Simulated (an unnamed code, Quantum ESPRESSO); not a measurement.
# CdSe: band edges in two programs

Aim: do two plane-wave programs agree on the gap, masses and deformation potentials of CdSe?

Method: DFT LDA, scalar-relativistic, plane waves, GBRV ultrasoft pseudopotentials, in the first sound run; inputs show where later runs differ, in Quantum ESPRESSO 7.5 and the unnamed code.

**1. The structure**

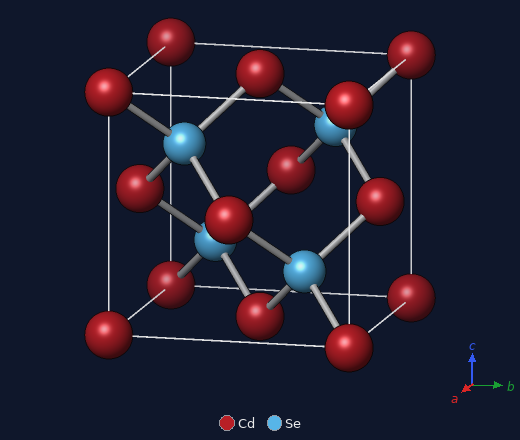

The cell as given, slightly off an axis (cadmium red, selenium blue). This picture shows the conventional cell, with its axes. Bonds to atoms that aren't drawn are left out. Some periodic images of atoms are drawn too.

**2. Ground state, Quantum ESPRESSO**

The self-consistent density of the unstrained cell, on which its band runs build.

The input, scf.in:

```
&CONTROL
  calculation = 'scf'
  prefix      = 'x'
  outdir      = './tmp'
  pseudo_dir  = './pseudo'
  tprnfor     = .true.
  tstress     = .true.
/
&SYSTEM
  ibrav       = 0
  nat         = 2
  ntyp        = 2
  ecutwfc     = 40.0
  ecutrho     = 240.0
  occupations = 'smearing'
  smearing    = 'gaussian'
  degauss     = 0.002
/
&ELECTRONS
  conv_thr         = 1.0d-12
  mixing_beta      = 0.7
  electron_maxstep = 100
/
ATOMIC_SPECIES
 Cd    112.4140  Cd.upf
 Se     78.9710  Se.upf
CELL_PARAMETERS angstrom
     0.000000000    3.007511480    3.007511480
     3.007511480    0.000000000    3.007511480
     3.007511480    3.007511480    0.000000000
ATOMIC_POSITIONS crystal
 Cd     0.000000000   0.000000000   0.000000000
 Se     0.750000000   0.750000000   0.750000000
K_POINTS automatic
 10 10 10 0 0 0
```

Launch:

```
> OMP_NUM_THREADS=1 mpirun -n 4 pw.x -nk 4 -in scf.in > scf.out
```

The log of the run:

```text
Program PWSCF v.7.5

     This program is part of the open-source Quantum ESPRESSO suite
     for quantum simulation of materials; please cite
         "P. Giannozzi et al., J. Phys.:Condens. Matter 21 395502 (2009);
         "P. Giannozzi et al., J. Phys.:Condens. Matter 29 465901 (2017);
         "P. Giannozzi et al., J. Chem. Phys. 152 154105 (2020);
     in publications or presentations arising from this work. More details at

     Message from routine setup:
     using ibrav=0 with symmetry is DISCOURAGED, use correct ibrav instead

     G-vector sticks info
     --------------------
     sticks:   dense  smooth     PW     G-vecs:    dense   smooth      PW
     Sum        1069     721    211                23049    12507    2109

     Using Slab Decomposition

     bravais-lattice index     =            0
     lattice parameter (alat)  =       8.0375  a.u.
     unit-cell volume          =     367.1542 (a.u.)^3
     number of atoms/cell      =            2
     number of atomic types    =            2
     number of electrons       =        18.00
     number of Kohn-Sham states=           13
     kinetic-energy cutoff     =      40.0000  Ry
     charge density cutoff     =     240.0000  Ry
     scf convergence threshold =      1.0E-12
     mixing beta               =       0.7000
     number of iterations used =            8  plain     mixing
     Exchange-correlation= SLA  PZ   NOGX NOGC
                           (   1   1   0   0   0   0   0)

     celldm(1)=   8.037503  celldm(2)=   0.000000  celldm(3)=   0.000000
     celldm(4)=   0.000000  celldm(5)=   0.000000  celldm(6)=   0.000000

     crystal axes: (cart. coord. in units of alat)
               a(1) = (   0.000000   0.707107   0.707107 )
               a(2) = (   0.707107   0.000000   0.707107 )
               a(3) = (   0.707107   0.707107   0.000000 )

     reciprocal axes: (cart. coord. in units 2 pi/alat)
               b(1) = ( -0.707107  0.707107  0.707107 )
               b(2) = (  0.707107 -0.707107  0.707107 )
               b(3) = (  0.707107  0.707107 -0.707107 )

     PseudoPot. # 1 for Cd read from file:
     ./pseudo/Cd.upf
     Pseudo is Ultrasoft + core correction, Zval = 12.0
     Using radial grid of  889 points,  6 beta functions with:
                l(1) =   0
                l(2) =   0
                l(3) =   1
                l(4) =   1
                l(5) =   2
                l(6) =   2
     Q(r) pseudized with  6 coefficients,  rinner =    1.000   1.000   1.000
                                                       1.000   1.000

     PseudoPot. # 2 for Se read from file:
     ./pseudo/Se.upf
     Pseudo is Ultrasoft + core correction, Zval =  6.0
     Using radial grid of  877 points,  6 beta functions with:
                l(1) =   0
                l(2) =   0
                l(3) =   1
                l(4) =   1
                l(5) =   2
                l(6) =   2
     Q(r) pseudized with  8 coefficients,  rinner =    1.300   1.300   1.300
                                                       1.300   1.300

     atomic species   valence    mass     pseudopotential
     Cd               12.00   112.41400     Cd( 1.00)
     Se                6.00    78.97100     Se( 1.00)

     24 Sym. Ops. (no inversion) found

   Cartesian axes

     site n.     atom                  positions (alat units)
         1        Cd     tau(   1) = (   0.0000000   0.0000000   0.0000000  )
         2        Se     tau(   2) = (   1.0606602   1.0606602   1.0606602  )

     number of k points=    47  Gaussian smearing, width (Ry)=  0.0020
                       cart. coord. in units 2pi/alat
        k(    1) = (   0.0000000   0.0000000   0.0000000), wk =   0.0020000
        k(    2) = (   0.0707107   0.0707107  -0.0707107), wk =   0.0160000
        k(    3) = (   0.1414214   0.1414214  -0.1414214), wk =   0.0160000
        k(    4) = (   0.2121320   0.2121320  -0.2121320), wk =   0.0160000
        k(    5) = (   0.2828427   0.2828427  -0.2828427), wk =   0.0160000
        k(    6) = (  -0.3535534  -0.3535534   0.3535534), wk =   0.0080000
        k(    7) = (   0.1414214  -0.0000000   0.0000000), wk =   0.0120000
        k(    8) = (   0.2121320   0.0707107  -0.0707107), wk =   0.0480000
        k(    9) = (   0.2828427   0.1414214  -0.1414214), wk =   0.0480000
        k(   10) = (   0.3535534   0.2121320  -0.2121320), wk =   0.0480000
        k(   11) = (  -0.2828427  -0.4242641   0.4242641), wk =   0.0480000
        k(   12) = (  -0.2121320  -0.3535534   0.3535534), wk =   0.0480000
        k(   13) = (  -0.1414214  -0.2828427   0.2828427), wk =   0.0480000
        k(   14) = (  -0.0707107  -0.2121320   0.2121320), wk =   0.0480000
        k(   15) = (   0.0000000  -0.1414214   0.1414214), wk =   0.0240000
        k(   16) = (   0.2828427  -0.0000000   0.0000000), wk =   0.0120000
[...]
k(   40) = (   0.0000000  -0.2828427   0.4242641), wk =   0.0480000
        k(   41) = (  -0.1414214  -0.5656854   0.7071068), wk =   0.0480000
        k(   42) = (  -0.0707107  -0.4949747   0.6363961), wk =   0.0960000
        k(   43) = (   0.0000000  -0.4242641   0.5656854), wk =   0.0480000
        k(   44) = (  -0.7071068   0.1414214   0.0000000), wk =   0.0240000
        k(   45) = (  -0.1414214  -0.4242641   0.7071068), wk =   0.0480000
        k(   46) = (  -0.0707107  -0.3535534   0.6363961), wk =   0.0480000
        k(   47) = (  -0.7071068   0.2828427   0.0000000), wk =   0.0240000

     Dense  grid:    23049 G-vectors     FFT dimensions: (  40,  40,  40)

     Smooth grid:    12507 G-vectors     FFT dimensions: (  36,  36,  36)

     Check: negative core charge=   -0.000001

     Initial potential from superposition of free atoms

     starting charge      17.4999, renormalised to      18.0000

     negative rho (up, down):  2.197E-02 0.000E+00
     Starting wfcs are   13 randomized atomic wfcs

     per-process dynamical memory:    34.9 Mb

     Self-consistent Calculation

     iteration #  1     ecut=    40.00 Ry     beta= 0.70
     Davidson diagonalization with overlap
     ethr =  1.00E-02,  avg # of iterations =  3.6

     Threshold (ethr) on eigenvalues was too large:
     Diagonalizing with lowered threshold

     Davidson diagonalization with overlap
     ethr =  4.94E-04,  avg # of iterations =  1.7

     negative rho (up, down):  2.112E-02 0.000E+00

     total energy              =    -157.74713972 Ry
     estimated scf accuracy    <       0.08878002 Ry

     iteration #  2     ecut=    40.00 Ry     beta= 0.70
     Davidson diagonalization with overlap
[...]
End of self-consistent calculation

          k = 0.0000 0.0000 0.0000 (  1471 PWs)   bands (ev):

    -7.4741  -2.6135  -2.6135  -2.6135  -2.1940  -2.1940   5.4274   5.4274
     5.4274   5.7921  11.1985  11.1985  11.1985

          k = 0.0707 0.0707-0.0707 (  1543 PWs)   bands (ev):

    -7.4352  -2.6012  -2.6012  -2.5842  -2.1953  -2.1953   4.4027   5.3353
     5.3353   6.6611  11.0267  11.3431  11.3431

          k = 0.1414 0.1414-0.1414 (  1552 PWs)   bands (ev):

    -7.3323  -2.5703  -2.5703  -2.4831  -2.1951  -2.1951   3.1708   5.1109
     5.1109   7.3622  11.0167  11.6396  11.6396

          k = 0.2121 0.2121-0.2121 (  1561 PWs)   bands (ev):

    -7.2028  -2.5372  -2.5372  -2.2896  -2.1879  -2.1879   2.0082   4.8589
     4.8589   7.6193  11.5845  11.8045  11.8045

          k = 0.2828 0.2828-0.2828 (  1586 PWs)   bands (ev):

    -7.0968  -2.5163  -2.5163  -2.1749  -2.1749  -2.0293   1.0930   4.6701
     4.6701   7.6298  11.7861  11.7861  12.3562

          k =-0.3536-0.3536 0.3536 (  1568 PWs)   bands (ev):

    -7.0560  -2.5097  -2.5097  -2.1680  -2.1680  -1.8806   0.7130   4.6009
     4.6009   7.6121  11.7537  11.7537  12.6832

          k = 0.1414-0.0000 0.0000 (  1547 PWs)   bands (ev):

    -7.4223  -2.5896  -2.5896  -2.5893  -2.2035  -2.1881   4.3551   5.1766
     5.1766   6.9391  10.6821  11.5447  11.5447

          k = 0.2121 0.0707-0.0707 (  1545 PWs)   bands (ev):

    -7.3408  -2.5707  -2.5579  -2.5137  -2.2094  -2.1823   3.4507   4.9104
     4.9739   7.6173  10.4381  11.8150  11.9185

          k = 0.2828 0.1414-0.1414 (  1571 PWs)   bands (ev):

    -7.2202  -2.5408  -2.5224  -2.3593  -2.1989  -2.1748   2.3584   4.6519
     4.6954   8.0352  10.7411  11.8593  12.1691

          k = 0.3536 0.2121-0.2121 (  1572 PWs)   bands (ev):

    -7.1065  -2.5157  -2.4987  -2.2226  -2.1664  -2.0739   1.3913   4.4017
     4.4885   8.1197  11.2011  12.1322  12.1536

          k =-0.2828-0.4243 0.4243 (  1556 PWs)   bands (ev):

    -7.0440  -2.5031  -2.4912  -2.1897  -2.1662  -1.8744   0.8222   4.1898
     4.4667   8.1068  11.2657  12.0315  12.7822

          k =-0.2121-0.3536 0.3536 (  1560 PWs)   bands (ev):

    -7.0575  -2.5017  -2.4983  -2.1809  -2.1802  -1.9234   0.9480   4.1191
     4.5919   8.1127  11.3626  11.9482  12.6198

          k =-0.1414-0.2828 0.2828 (  1568 PWs)   bands (ev):

    -7.1416  -2.5202  -2.5123  -2.2243  -2.1987  -2.1306   1.6850   4.2167
     4.8281   8.1065  11.4748  11.8263  11.8923

          k =-0.0707-0.2121 0.2121 (  1565 PWs)   bands (ev):

    -7.2632  -2.5543  -2.5375  -2.4102  -2.2074  -2.1770   2.7037   4.4849
     5.1003   7.8954  10.9212  11.7220  11.8174

          k = 0.0000-0.1414 0.1414 (  1550 PWs)   bands (ev):

    -7.3750  -2.5869  -2.5719  -2.5370  -2.2038  -2.1881   3.7178   4.9096
     5.3030   7.2916  10.7968  11.4473  11.7133

          k = 0.2828-0.0000 0.0000 (  1559 PWs)   bands (ev):

    -7.2856  -2.5228  -2.5228  -2.5111  -2.2180  -2.1716   3.2264   4.6032
     4.6032   8.1557   9.8047  12.4252  12.4252

          k = 0.3536 0.0707-0.0707 (  1568 PWs)   bands (ev):

[...]
k = 0.4243 0.1414-0.1414 (  1573 PWs)   bands (ev):

[...]
k =-0.2121-0.4950 0.4950 (  1571 PWs)   bands (ev):

[...]
k =-0.1414-0.4243 0.4243 (  1560 PWs)   bands (ev):

[...]
k =-0.0707-0.3536 0.3536 (  1562 PWs)   bands (ev):

[...]
k = 0.0000-0.2828 0.2828 (  1558 PWs)   bands (ev):

[...]
k = 0.4243 0.0000-0.0000 (  1572 PWs)   bands (ev):

[...]
k = 0.4950 0.0707-0.0707 (  1571 PWs)   bands (ev):

[...]
k =-0.1414-0.5657 0.5657 (  1570 PWs)   bands (ev):

[...]
k =-0.0707-0.4950 0.4950 (  1565 PWs)   bands (ev):

[...]
k =-0.0000-0.4243 0.4243 (  1564 PWs)   bands (ev):

[...]
k = 0.5657-0.0000 0.0000 (  1584 PWs)   bands (ev):

[...]
k =-0.0707-0.6364 0.6364 (  1580 PWs)   bands (ev):

[...]
k = 0.0000-0.5657 0.5657 (  1596 PWs)   bands (ev):

[...]
k =-0.7071 0.0000 0.0000 (  1588 PWs)   bands (ev):

[...]
k = 0.2828 0.1414 0.0000 (  1562 PWs)   bands (ev):

[...]
k = 0.3536 0.2121-0.0707 (  1569 PWs)   bands (ev):

[...]
k =-0.2828-0.4243 0.5657 (  1570 PWs)   bands (ev):

[...]
k =-0.2121-0.3536 0.4950 (  1566 PWs)   bands (ev):

[...]
k = 0.4243 0.1414-0.0000 (  1567 PWs)   bands (ev):

[...]
k =-0.2121-0.4950 0.6364 (  1572 PWs)   bands (ev):

[...]
k =-0.1414-0.4243 0.5657 (  1565 PWs)   bands (ev):

[...]
k =-0.0707-0.3536 0.4950 (  1567 PWs)   bands (ev):

[...]
k = 0.0000-0.2828 0.4243 (  1568 PWs)   bands (ev):

    -7.0476  -2.4710  -2.4627  -2.2513  -2.1805  -1.9741   1.5611   3.1944
     4.3417   9.3272  10.7242  11.3304  13.1916

          k =-0.1414-0.5657 0.7071 (  1573 PWs)   bands (ev):

    -6.9717  -2.4198  -2.3826  -2.3171  -2.1440  -1.8877   1.3602   3.3322
     3.5431   8.9503   9.4741  12.8945  14.7264

          k =-0.0707-0.4950 0.6364 (  1572 PWs)   bands (ev):

    -6.9376  -2.4259  -2.3774  -2.2789  -2.1584  -1.7412   1.1614   2.9239
     3.4843   9.2306  10.1061  12.7564  13.9695

          k = 0.0000-0.4243 0.5657 (  1569 PWs)   bands (ev):

    -6.9425  -2.4412  -2.3914  -2.2448  -2.1801  -1.7040   1.1497   2.6698
     3.6938   9.4576  10.7752  12.3901  13.5099

          k =-0.7071 0.1414 0.0000 (  1580 PWs)   bands (ev):

    -6.9244  -2.4155  -2.3509  -2.2994  -2.1417  -1.7619   1.1038   3.2453
     3.2595   8.8070   9.4452  13.9456  14.2432

          k =-0.1414-0.4243 0.7071 (  1562 PWs)   bands (ev):

    -6.9586  -2.4273  -2.4157  -2.2552  -2.1736  -1.7685   1.2393   2.9129
     3.5846  10.0150  10.2468  11.5827  14.0206

          k =-0.0707-0.3536 0.6364 (  1578 PWs)   bands (ev):

    -6.9377  -2.4280  -2.4011  -2.2349  -2.1891  -1.6933   1.1524   2.8028
     3.4112  10.1387  10.5671  11.7281  13.3084

          k =-0.7071 0.2828 0.0000 (  1584 PWs)   bands (ev):

    -6.9250  -2.4136  -2.3919  -2.2501  -2.1786  -1.6808   1.1493   3.0215
     3.0447  10.0439  10.2560  12.2819  13.0457

     the Fermi energy is     5.5542 ev

!    total energy              =    -157.78648377 Ry
     estimated scf accuracy    <          1.5E-13 Ry
     smearing contrib. (-TS)   =      -0.00000000 Ry
     internal energy E=F+TS    =    -157.78648377 Ry

     The total energy is F=E-TS. E is the sum of the following terms:
     one-electron contribution =     -39.93343109 Ry
     hartree contribution      =      33.21139264 Ry
     xc contribution           =     -68.30074575 Ry
     ewald contribution        =     -82.76369956 Ry

     convergence has been achieved in  15 iterations

     negative rho (up, down):  2.192E-02 0.000E+00

     Forces acting on atoms (cartesian axes, Ry/au):

     atom    1 type  1   force =     0.00000000    0.00000000   -0.00000000
     atom    2 type  2   force =    -0.00000000   -0.00000000    0.00000000

     Total force =     0.000000     Total SCF correction =     0.000000

     Computing stress (Cartesian axis) and pressure

     negative rho (up, down):  2.192E-02 0.000E+00
          total   stress  (Ry/bohr**3)                   (kbar)     P=       -1.40
  -0.00000951   0.00000000   0.00000000           -1.40        0.00        0.00
   0.00000000  -0.00000951   0.00000000            0.00       -1.40        0.00
   0.00000000   0.00000000  -0.00000951            0.00        0.00       -1.40

     Writing all to output data dir ./tmp/x.save/ :
     XML data file, charge density, pseudopotentials, collected wavefunctions

   JOB DONE.
```

Run time: 11 s. Hardware: 4 MPI ranks of Arm Neoverse V1, shared host; peak memory 0.09 GiB; 44 s of CPU time.

This step gave:

- free energy: -2146.7945 eV
- energy per atom: -1073.3972 eV
- volume per atom: 27.20 Å³
- pressure: -0.1400 GPa
- gap on the ground-state mesh: 0.3647 eV

At this level the gap is 0.36 eV on the k-mesh of the self-consistent run, which can miss the band edges.

(Continued in part 2 of 3.)

[Launcher and loader lines and one remark on files are left out of these logs.]

[Logs are printed without paths, hosts, clocks, repeated set-up lines and the standing remarks that a program may print on its own settings, such as how far it seeks lower states.]

[Hosts, paths, dates, database ids (printed as entryN), source tags and the programs' standing remarks are cut or masked in the printed files.]
